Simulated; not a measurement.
# HfN: vibrational heat capacity

HfN in the cubic space group F4̄3m, with a = 4.867 Å. The phonons behind the curve were computed with PBEsol by linear response on a 4 × 4 × 4 mesh of wavevectors (a plane-wave cutoff of 420 eV and 16 × 16 × 16 k-points), at the computed lattice constants.

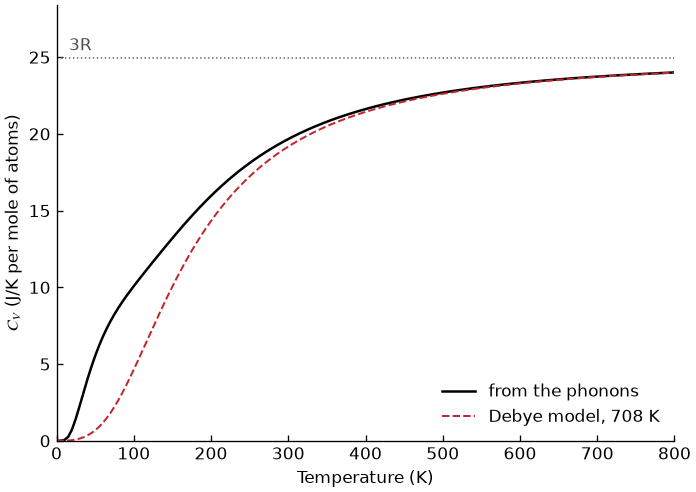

At 300 K the heat capacity is 19.7 J/K per mole of atoms, 79 % of the classical 3R = 24.9. Half of 3R is reached at 138 K and 90 % at 472 K. The highest phonon frequency is 614 cm⁻¹, which corresponds to 883 K: far below that temperature the stiffest modes are hardly excited. The dashed line is a Debye model with 708 K, taken from the second moment of the spectrum. It departs most near 75 K, where it is 6.0 J/K lower than the sum over the computed modes. All of this is harmonic, at constant volume.

This is not the usual form of HfN, which has the space group Fm3̄m.

Run time: 12 min on 4 threads of Arm Neoverse V2, shared host (DFPT phonons, PBEsol, HfN, 2 atoms, k-mesh 16×16×16, cutoff 420 eV, q-mesh 4×4×4).
